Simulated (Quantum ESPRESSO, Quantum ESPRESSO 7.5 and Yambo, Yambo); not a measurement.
# A GW chain in Yambo: Diamond (Fd-3m, 2 atoms a cell)

How does a plane-wave GW calculation on Diamond (Fd-3m, 2 atoms a cell) run from the first input to the gap?

Calculated with Quantum ESPRESSO 7.5 and Yambo 5.3.0; PBE and many-body steps on it, plane waves.

**What was measured.**

- Gap 5.47 eV: experimental band gap used as input; bulk crystal (quoted in “Enhanced Electron Emission Performance and Air‐Surface Stability in ScO‐Terminated Diamond for Thermionic Energy Converters”, 2024, pmc:11600692).

- Gap 5.5 eV: band gap, experimental literature value; bulk crystal (quoted in “Fermi level pinning by defects can explain the large reported carbon 1s binding energy variations in diamond”, 2019, arxiv:1902.02958).

**1. The starting structure**

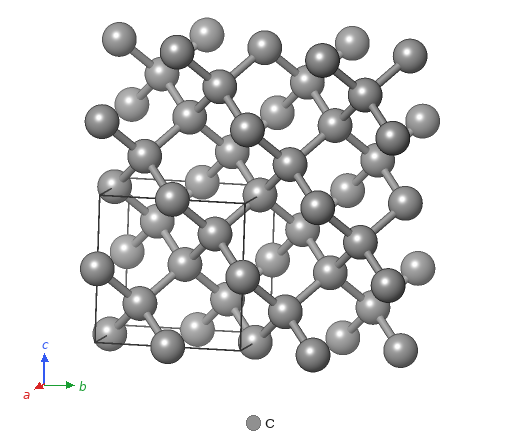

The starting structure, seen slightly off an axis (carbon grey). 1×2×2 cells are drawn. This picture shows the conventional cell, with its axes. Some periodic images of atoms are drawn too.

As a file:

```cif
data_structure
_symmetry_space_group_name_H-M 'Fd-3m:1'
_symmetry_Int_Tables_number 227
_cell_length_a 3.5667
_cell_length_b 3.5667
_cell_length_c 3.5667
_cell_angle_alpha 90.000
_cell_angle_beta 90.000
_cell_angle_gamma 90.000
_cell_volume 45.37
loop_
_atom_site_label
_atom_site_type_symbol
_atom_site_symmetry_multiplicity
_atom_site_Wyckoff_symbol
_atom_site_fract_x
_atom_site_fract_y
_atom_site_fract_z
_atom_site_occupancy
C1 C 8 b 0.00000 0.00000 0.50000 1
```

The cell and positions come from the Crystallography Open Database and are kept as given unless a step says otherwise.

**2. Ground state**

This step: Quantum ESPRESSO 7.5; DFT, PBE, plane waves, norm-conserving pseudopotentials.

The ground-state density comes first.

Contents of pw.in:

```
&control
  calculation = 'scf'
  prefix = 'x'
  outdir = 'o'
  pseudo_dir = 'pseudo'
/
&system
  ibrav = 0
  nat = 2
  ntyp = 1
  ecutwfc = 74.0
  nbnd = 9
  force_symmorphic = .true.
/
&electrons
  conv_thr = 1e-10
  electron_maxstep = 80
  mixing_beta = 0.5
/
ATOMIC_SPECIES
  C 12.011 C.upf
CELL_PARAMETERS angstrom
  -0.0000000000 1.7833700000 1.7833700000
  1.7833700000 -0.0000000000 1.7833700000
  1.7833700000 1.7833700000 0.0000000000
ATOMIC_POSITIONS crystal
  C 0.0000000000 0.0000000000 0.0000000000
  C 0.2500000000 0.2500000000 0.2500000000
K_POINTS automatic
  10 10 10 0 0 0
```

Command:

```bash
$ OMP_NUM_THREADS=1 mpirun -n 4 pw.x -nk 4 -in pw.in > pw.out
```

What it wrote:

```text
Program PWSCF v.7.5 starts

     This program is part of the open-source Quantum ESPRESSO suite
     for quantum simulation of materials; please cite
         "P. Giannozzi et al., J. Phys.:Condens. Matter 21 395502 (2009);
         "P. Giannozzi et al., J. Phys.:Condens. Matter 29 465901 (2017);
         "P. Giannozzi et al., J. Chem. Phys. 152 154105 (2020);
     in publications or presentations arising from this work. More details at
     Message from routine setup:
     using ibrav=0 with symmetry is DISCOURAGED, use correct ibrav instead

     G-vector sticks info

     bravais-lattice index     =            0
     lattice parameter (alat)  =       4.7660  a.u.
     unit-cell volume          =      76.5510 (a.u.)^3
     number of atoms/cell      =            2
     number of atomic types    =            1
     number of electrons       =         8.00
     number of Kohn-Sham states=            9
     kinetic-energy cutoff     =      74.0000  Ry
     charge density cutoff     =     296.0000  Ry
     scf convergence threshold =      1.0E-10
     mixing beta               =       0.5000
     number of iterations used =            8  plain     mixing
     Exchange-correlation= PBE
                           (   1   4   3   4   0   0   0)

     celldm(1)=   4.766014  celldm(2)=   0.000000  celldm(3)=   0.000000
     celldm(4)=   0.000000  celldm(5)=   0.000000  celldm(6)=   0.000000

     crystal axes: (cart. coord. in units of alat)
               a(1) = (  -0.000000   0.707107   0.707107 )
               a(2) = (   0.707107  -0.000000   0.707107 )
               a(3) = (   0.707107   0.707107   0.000000 )

     reciprocal axes: (cart. coord. in units 2 pi/alat)
               b(1) = ( -0.707107  0.707107  0.707107 )
               b(2) = (  0.707107 -0.707107  0.707107 )
               b(3) = (  0.707107  0.707107 -0.707107 )
     Pseudo is Norm-conserving + core correction, Zval =  4.0
     Generated using ONCVPSP code by D. R. Hamann
     Using radial grid of 1248 points,  4 beta functions with:
     C                 4.00    12.01100     C ( 1.00)

     24 Sym. Ops. (no inversion) found

   Cartesian axes

     site n.     atom                  positions (alat units)
         1        C      tau(   1) = (   0.0000000   0.0000000   0.0000000  )
         2        C      tau(   2) = (   0.3535534   0.3535534   0.3535534  )

     number of k points=    47
                       cart. coord. in units 2pi/alat
        k(    1) = (   0.0000000   0.0000000   0.0000000), wk =   0.0020000
        k(    2) = (   0.0707107   0.0707107  -0.0707107), wk =   0.0160000
        k(    3) = (   0.1414214   0.1414214  -0.1414214), wk =   0.0160000
        k(    4) = (   0.2121320   0.2121320  -0.2121320), wk =   0.0160000
        k(    5) = (   0.2828427   0.2828427  -0.2828427), wk =   0.0160000
        k(    6) = (  -0.3535534  -0.3535534   0.3535534), wk =   0.0080000
        k(    7) = (   0.1414214  -0.0000000   0.0000000), wk =   0.0120000
        k(    8) = (   0.2121320   0.0707107  -0.0707107), wk =   0.0480000
        k(    9) = (   0.2828427   0.1414214  -0.1414214), wk =   0.0480000
        k(   10) = (   0.3535534   0.2121320  -0.2121320), wk =   0.0480000
     [... 35 further rows ...]
        k(   46) = (  -0.0707107  -0.3535534   0.6363961), wk =   0.0480000
        k(   47) = (  -0.7071068   0.2828427   0.0000000), wk =   0.0240000

     Dense  grid:     6615 G-vectors     FFT dimensions: (  27,  27,  27)

     Initial potential from superposition of free atoms

     starting charge       7.9999, renormalised to       8.0000
     Starting wfcs are    8 randomized atomic wfcs +    1 random wfcs

     per-process dynamical memory:     8.8 Mb

     Self-consistent Calculation

     iteration #  1     ecut=    74.00 Ry     beta= 0.50

     total energy              =     -24.07578109 Ry
     estimated scf accuracy    <       0.11539985 Ry

     iteration #  2     ecut=    74.00 Ry     beta= 0.50

     total energy              =     -24.07376405 Ry
     estimated scf accuracy    <       0.01688628 Ry

     iteration #  3     ecut=    74.00 Ry     beta= 0.50

     total energy              =     -24.07527947 Ry
     estimated scf accuracy    <       0.00018081 Ry

     iteration #  4     ecut=    74.00 Ry     beta= 0.50

     total energy              =     -24.07530937 Ry
     estimated scf accuracy    <       0.00000629 Ry

     iteration #  5     ecut=    74.00 Ry     beta= 0.50

     total energy              =     -24.07531040 Ry
     estimated scf accuracy    <       0.00000023 Ry

     iteration #  6     ecut=    74.00 Ry     beta= 0.50

     total energy              =     -24.07531036 Ry
     estimated scf accuracy    <       0.00000013 Ry

     iteration #  7     ecut=    74.00 Ry     beta= 0.50

     total energy              =     -24.07531038 Ry
     estimated scf accuracy    <          8.4E-09 Ry

     iteration #  8     ecut=    74.00 Ry     beta= 0.50

     End of self-consistent calculation

          k = 0.0000 0.0000 0.0000 (   869 PWs)   bands (ev):

    -8.1303  13.3585  13.3585  13.3585  18.9841  18.9841  18.9841  26.6878
    32.6551

          k = 0.0707 0.0707-0.0707 (   845 PWs)   bands (ev):

    -7.8537  11.6837  12.9120  12.9120  19.5707  19.5707  19.9297  26.9242
    33.0996

          k = 0.1414 0.1414-0.1414 (   833 PWs)   bands (ev):

    -7.0288   8.4748  12.0326  12.0326  20.7046  20.7046  21.1406  27.5827
    33.8681

          k = 0.2121 0.2121-0.2121 (   827 PWs)   bands (ev):

     [... further k-points ...]

     highest occupied, lowest unoccupied level (ev):    13.3585   17.5877

!    total energy              =     -24.07531038 Ry
     estimated scf accuracy    <          4.7E-12 Ry

     The total energy is the sum of the following terms:
     one-electron contribution =       8.24760034 Ry
     hartree contribution      =       1.93189067 Ry
     xc contribution           =      -8.68011289 Ry
     ewald contribution        =     -25.57468850 Ry

     convergence has been achieved in   8 iterations

     XML data file, charge density, pseudopotentials, collected wavefunctions

=------------------------------------------------------------------------------=
   JOB DONE.
=------------------------------------------------------------------------------=
```

Wall time 2.1 s (4 MPI ranks of Arm Neoverse V1, shared host); peak memory 0.17 GiB.

This step gave:

- total energy: -327.5613 eV
- gap: 4.229 eV
- k of the valence top: 0, 0, 0
- k of the conduction bottom: 0, 0.4, 0.4
- least direct gap: 5.626 eV

The gap is indirect, with the least direct gap 1.40 eV higher.

**3. Bands along the symmetry lines**

Levels along a band path, at the cheap level, show where the edges lie and whether the meshes to come will hold them.

Contents of pw.in:

```
&control
  calculation = 'bands'
  prefix = 'x'
  outdir = 'o'
  pseudo_dir = 'pseudo'
/
&system
  ibrav = 0
  nat = 2
  ntyp = 1
  ecutwfc = 74.0
  nbnd = 10
  force_symmorphic = .true.
/
&electrons
  conv_thr = 1e-9
  electron_maxstep = 80
  diago_full_acc = .true.
  diago_thr_init = 5e-6
/
ATOMIC_SPECIES
  C 12.011 C.upf
CELL_PARAMETERS angstrom
  -0.0000000000 1.7833700000 1.7833700000
  1.7833700000 -0.0000000000 1.7833700000
  1.7833700000 1.7833700000 0.0000000000
ATOMIC_POSITIONS crystal
  C 0.0000000000 0.0000000000 0.0000000000
  C 0.2500000000 0.2500000000 0.2500000000
K_POINTS crystal
  50
  0.00000000 0.00000000 0.00000000 1
  0.06250000 0.00000000 0.06250000 1
  0.12500000 0.00000000 0.12500000 1
  0.18750000 0.00000000 0.18750000 1
  0.25000000 0.00000000 0.25000000 1
  0.31250000 0.00000000 0.31250000 1
  0.37500000 0.00000000 0.37500000 1
  0.43750000 0.00000000 0.43750000 1
  0.50000000 0.00000000 0.50000000 1
  0.51562500 0.03125000 0.51562500 1
  0.53125000 0.06250000 0.53125000 1
  0.54687500 0.09375000 0.54687500 1
  0.56250000 0.12500000 0.56250000 1
  0.57812500 0.15625000 0.57812500 1
  0.59375000 0.18750000 0.59375000 1
  0.60937500 0.21875000 0.60937500 1
  0.62500000 0.25000000 0.62500000 1
  0.37500000 0.37500000 0.75000000 1
  0.32812500 0.32812500 0.65625000 1
  0.28125000 0.28125000 0.56250000 1
  0.23437500 0.23437500 0.46875000 1
  0.18750000 0.18750000 0.37500000 1
  0.14062500 0.14062500 0.28125000 1
  0.09375000 0.09375000 0.18750000 1
  0.04687500 0.04687500 0.09375000 1
  0.00000000 0.00000000 0.00000000 1
  0.06250000 0.06250000 0.06250000 1
  0.12500000 0.12500000 0.12500000 1
  0.18750000 0.18750000 0.18750000 1
  0.25000000 0.25000000 0.25000000 1
  0.31250000 0.31250000 0.31250000 1
  0.37500000 0.37500000 0.37500000 1
  0.43750000 0.43750000 0.43750000 1
  0.50000000 0.50000000 0.50000000 1
  0.50000000 0.46875000 0.53125000 1
  0.50000000 0.43750000 0.56250000 1
  0.50000000 0.40625000 0.59375000 1
  0.50000000 0.37500000 0.62500000 1
  0.50000000 0.34375000 0.65625000 1
  0.50000000 0.31250000 0.68750000 1
  0.50000000 0.28125000 0.71875000 1
  0.50000000 0.25000000 0.75000000 1
  0.50000000 0.21875000 0.71875000 1
  0.50000000 0.18750000 0.68750000 1
  0.50000000 0.15625000 0.65625000 1
  0.50000000 0.12500000 0.62500000 1
  0.50000000 0.09375000 0.59375000 1
  0.50000000 0.06250000 0.56250000 1
  0.50000000 0.03125000 0.53125000 1
  0.50000000 0.00000000 0.50000000 1
```

What it wrote:

```text
[banner, memory and clock lines left out]
Program PWSCF v.7.5 starts

     Atomic positions and unit cell read from directory:
     o/x.save/

     Message from routine setup:
     using ibrav=0 with symmetry is DISCOURAGED, use correct ibrav instead

     G-vector sticks info

     bravais-lattice index     =            0
     lattice parameter (alat)  =       4.7660  a.u.
     unit-cell volume          =      76.5510 (a.u.)^3
     number of atoms/cell      =            2
     number of atomic types    =            1
     number of electrons       =         8.00
     number of Kohn-Sham states=           10
     kinetic-energy cutoff     =      74.0000  Ry
     charge density cutoff     =     296.0000  Ry
     Exchange-correlation= PBE
                           (   1   4   3   4   0   0   0)

     celldm(1)=   4.766014  celldm(2)=   0.000000  celldm(3)=   0.000000
     celldm(4)=   0.000000  celldm(5)=   0.000000  celldm(6)=   0.000000

     crystal axes: (cart. coord. in units of alat)
               a(1) = (  -0.000000   0.707107   0.707107 )
               a(2) = (   0.707107  -0.000000   0.707107 )
               a(3) = (   0.707107   0.707107   0.000000 )

     reciprocal axes: (cart. coord. in units 2 pi/alat)
               b(1) = ( -0.707107  0.707107  0.707107 )
               b(2) = (  0.707107 -0.707107  0.707107 )
               b(3) = (  0.707107  0.707107 -0.707107 )
     Pseudo is Norm-conserving + core correction, Zval =  4.0
     Generated using ONCVPSP code by D. R. Hamann
     Using radial grid of 1248 points,  4 beta functions with:
     C                 4.00    12.01100     C ( 1.00)

     24 Sym. Ops. (no inversion) found

   Cartesian axes

     site n.     atom                  positions (alat units)
         1        C      tau(   1) = (   0.0000000   0.0000000   0.0000000  )
         2        C      tau(   2) = (   0.3535534   0.3535534   0.3535534  )

     number of k points=    50
                       cart. coord. in units 2pi/alat
        k(    1) = (   0.0000000   0.0000000   0.0000000), wk =   0.0400000
        k(    2) = (   0.0000000   0.0883883   0.0000000), wk =   0.0400000
        k(    3) = (   0.0000000   0.1767767   0.0000000), wk =   0.0400000
[...]
[... 38 further rows ...]
        k(   49) = (   0.0441942   0.7071068   0.0000000), wk =   0.0400000
        k(   50) = (   0.0000000   0.7071068   0.0000000), wk =   0.0400000

     Dense  grid:     6615 G-vectors     FFT dimensions: (  27,  27,  27)

     The potential is recalculated from file :
     o/x.save/charge-density

     Starting wfcs are    8 randomized atomic wfcs +    2 random wfcs

     Band Structure Calculation

     End of band structure calculation

          k = 0.0000 0.0000 0.0000 (   869 PWs)   bands (ev):

    -8.1303  13.3585  13.3585  13.3585  18.9841  18.9841  18.9841  26.6878
    32.6551  40.2185

          k = 0.0000 0.0884 0.0000 (   857 PWs)   bands (ev):

    -7.9862  12.8048  12.8048  13.0081  18.8721  19.6614  19.6614  26.7808
    32.9077  37.0016

          k = 0.0000 0.1768 0.0000 (   841 PWs)   bands (ev):

    -7.5547  11.6312  11.6312  12.0337  18.5779  21.2005  21.2005  26.6860
    33.5980  34.2423

          k = 0.0000 0.2652-0.0000 (   833 PWs)   bands (ev):

[...]
k =-0.0000 0.4419 0.0000 (   829 PWs)   bands (ev):

[...]
k = 0.0000 0.5303-0.0000 (   817 PWs)   bands (ev):

[...]
k =-0.0000 0.6187 0.0000 (   810 PWs)   bands (ev):

[...]
k = 0.5303 0.5303-0.0000 (   824 PWs)   bands (ev):

[...]
k = 0.1326 0.7071-0.0000 (   812 PWs)   bands (ev):

[...]
k = 0.0884 0.7071-0.0000 (   814 PWs)   bands (ev):

[...]
k = 0.0442 0.7071 0.0000 (   810 PWs)   bands (ev):

     0.6056   0.6056   6.9628   6.9628  18.3335  18.3335  30.1085  30.1085
    36.5032  36.5032

          k = 0.0000 0.7071 0.0000 (   806 PWs)   bands (ev):

     0.5824   0.5824   7.0432   7.0432  18.1846  18.1846  30.1783  30.1783
    36.5918  36.5918

     XML data file, pseudopotentials, collected wavefunctions
```

Wall time 1.2 s (4 MPI ranks); peak memory 0.05 GiB; 4.6 s of CPU time.

Numbers from this step:

```yaml
gap: 4.190 eV
k_of_the_valence_top: 0, 0, 0
k_of_the_conduction_bottom: 0.375, 0, 0.375
least_direct_gap: 5.626 eV
```

The gap is 4.190 eV, −0.039 eV from the run before at this level.

The electronic bands at the labelled points (eV, zero at the top of the highest filled band; v1 is the highest filled band, c1 the lowest empty one):

| point | v4 | v3 | v2 | v1 | c1 | c2 | c3 | c4 |
| --- | --- | --- | --- | --- | --- | --- | --- | --- |
| Γ | -21.49 | 0.00 | 0.00 | 0.00 | 5.63 | 5.63 | 5.63 | 13.33 |
| X | -12.78 | -12.78 | -6.32 | -6.32 | 4.83 | 4.83 | 16.82 | 16.82 |
| U | -12.99 | -11.74 | -9.33 | -5.38 | 5.74 | 10.80 | 14.39 | 15.64 |
| jump to K | -12.99 | -11.74 | -9.33 | -5.38 | 5.74 | 10.80 | 14.39 | 15.64 |
| Γ | -21.49 | 0.00 | 0.00 | 0.00 | 5.63 | 5.63 | 5.63 | 13.33 |
| L | -15.71 | -13.39 | -2.81 | -2.81 | 8.52 | 8.52 | 8.89 | 15.71 |
| W | -11.99 | -11.99 | -8.33 | -8.33 | 10.68 | 10.68 | 12.35 | 12.35 |
| X | -12.78 | -12.78 | -6.32 | -6.32 | 4.83 | 4.83 | 16.82 | 16.82 |

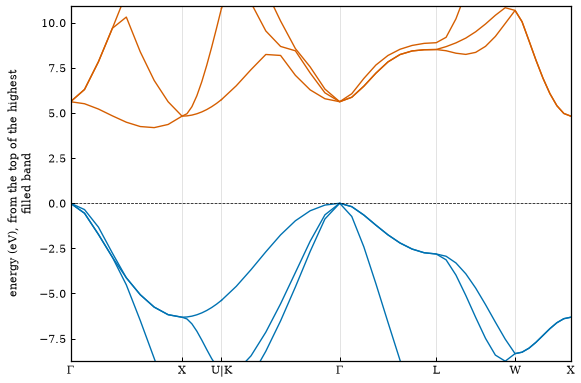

Electronic bands along the path; lines of filled and empty bands in two colours.

**4. Empty states on the mesh, 8×8×8 mesh, 76 bands**

The sums over transitions need many empty states on a uniform mesh; this step solves for them.

Contents of pw.in:

```
&control
  calculation = 'nscf'
  prefix = 'x'
  outdir = 'o'
  pseudo_dir = 'pseudo'
/
&system
  ibrav = 0
  nat = 2
  ntyp = 1
  ecutwfc = 74.0
  nbnd = 76
  force_symmorphic = .true.
/
&electrons
  conv_thr = 1e-9
  electron_maxstep = 80
  diago_full_acc = .true.
  diago_thr_init = 5e-6
/
ATOMIC_SPECIES
  C 12.011 C.upf
CELL_PARAMETERS angstrom
  -0.0000000000 1.7833700000 1.7833700000
  1.7833700000 -0.0000000000 1.7833700000
  1.7833700000 1.7833700000 0.0000000000
ATOMIC_POSITIONS crystal
  C 0.0000000000 0.0000000000 0.0000000000
  C 0.2500000000 0.2500000000 0.2500000000
K_POINTS automatic
  8 8 8 0 0 0
```

What it wrote:

```text
[banner, memory and clock lines left out]
Program PWSCF v.7.5 starts

     Atomic positions and unit cell read from directory:
     o/x.save/

     Message from routine setup:
     using ibrav=0 with symmetry is DISCOURAGED, use correct ibrav instead

     G-vector sticks info

     bravais-lattice index     =            0
     lattice parameter (alat)  =       4.7660  a.u.
     unit-cell volume          =      76.5510 (a.u.)^3
     number of atoms/cell      =            2
     number of atomic types    =            1
     number of electrons       =         8.00
     number of Kohn-Sham states=           76
     kinetic-energy cutoff     =      74.0000  Ry
     charge density cutoff     =     296.0000  Ry
     Exchange-correlation= PBE
                           (   1   4   3   4   0   0   0)

     celldm(1)=   4.766014  celldm(2)=   0.000000  celldm(3)=   0.000000
     celldm(4)=   0.000000  celldm(5)=   0.000000  celldm(6)=   0.000000

     crystal axes: (cart. coord. in units of alat)
               a(1) = (  -0.000000   0.707107   0.707107 )
               a(2) = (   0.707107  -0.000000   0.707107 )
               a(3) = (   0.707107   0.707107   0.000000 )

     reciprocal axes: (cart. coord. in units 2 pi/alat)
               b(1) = ( -0.707107  0.707107  0.707107 )
               b(2) = (  0.707107 -0.707107  0.707107 )
               b(3) = (  0.707107  0.707107 -0.707107 )
     Pseudo is Norm-conserving + core correction, Zval =  4.0
     Generated using ONCVPSP code by D. R. Hamann
     Using radial grid of 1248 points,  4 beta functions with:
     C                 4.00    12.01100     C ( 1.00)

     24 Sym. Ops. (no inversion) found

   Cartesian axes

     site n.     atom                  positions (alat units)
         1        C      tau(   1) = (   0.0000000   0.0000000   0.0000000  )
         2        C      tau(   2) = (   0.3535534   0.3535534   0.3535534  )

     number of k points=    29
                       cart. coord. in units 2pi/alat
        k(    1) = (   0.0000000   0.0000000   0.0000000), wk =   0.0039062
        k(    2) = (   0.0883883   0.0883883  -0.0883883), wk =   0.0312500
        k(    3) = (   0.1767767   0.1767767  -0.1767767), wk =   0.0312500
[...]
[... 17 further rows ...]
        k(   28) = (  -0.7071068   0.1767767   0.0000000), wk =   0.0468750
        k(   29) = (  -0.7071068   0.3535534   0.0000000), wk =   0.0234375

     Dense  grid:     6615 G-vectors     FFT dimensions: (  27,  27,  27)

     The potential is recalculated from file :
     o/x.save/charge-density

     Starting wfcs are    8 randomized atomic wfcs +   68 random wfcs

     Band Structure Calculation

     End of band structure calculation

          k = 0.0000 0.0000 0.0000 (   869 PWs)   bands (ev):

    -8.1303  13.3585  13.3585  13.3585  18.9841  18.9841  18.9841  26.6878
    32.6551  40.2185  40.2185  40.9884  40.9884  40.9884  48.1681  60.6130
    60.6130  60.6130  81.5255  81.5255  81.5255  85.7548  85.7548  87.9125
[...]
208.3547 209.3539 209.3539 209.3539

          k = 0.0884 0.0884-0.0884 (   833 PWs)   bands (ev):

[...]
199.4964 204.1922 204.1922 207.2367

          k = 0.1768 0.1768-0.1768 (   821 PWs)   bands (ev):

[...]
153.7126 153.7126 156.2683 156.2683 163.3124 168.7757 168.7757 169.8725
   171.5678 176.8228 176.8228 185.1607 188.4927 188.4927 195.3741 195.3741
   195.8133 196.6030 196.6030 197.0763

          k = 0.2652 0.2652-0.2652 (   820 PWs)   bands (ev):

     [... further k-points ...]

     highest occupied, lowest unoccupied level (ev):    13.3585   17.5486

     XML data file, pseudopotentials, collected wavefunctions
```

Run time: 4.2 s. Hardware: 4 MPI ranks; peak memory 0.18 GiB.

Numbers from this step:

| Item | Value |
| --- | --- |
| gap | 4.190 eV |
| k of the valence top | 0, 0, 0 |
| k of the conduction bottom | 0, 0.375, 0.375 |
| least direct gap | 5.626 eV |
| k points computed | 29 |
| lowest point of the top converged band, above the valence top | 175.9299 eV |

On this mesh the gap is 4.190 eV.

(Part 1 of 2 ends here.)

[Paths, hosts, dates, memory and timing lines, banners, echoed tables and standing remarks are left out of the program output.]

[Logs are printed without paths, hosts, clocks, repeated set-up lines and the standing remarks that a program may print on its own settings, such as how far it seeks lower states.]

[Runs of the session that timed out or met a known fault of the program may be left out.]

[Hosts, paths, dates, database ids (printed as entryN), source tags and the programs' standing remarks are cut or masked in the printed files.]
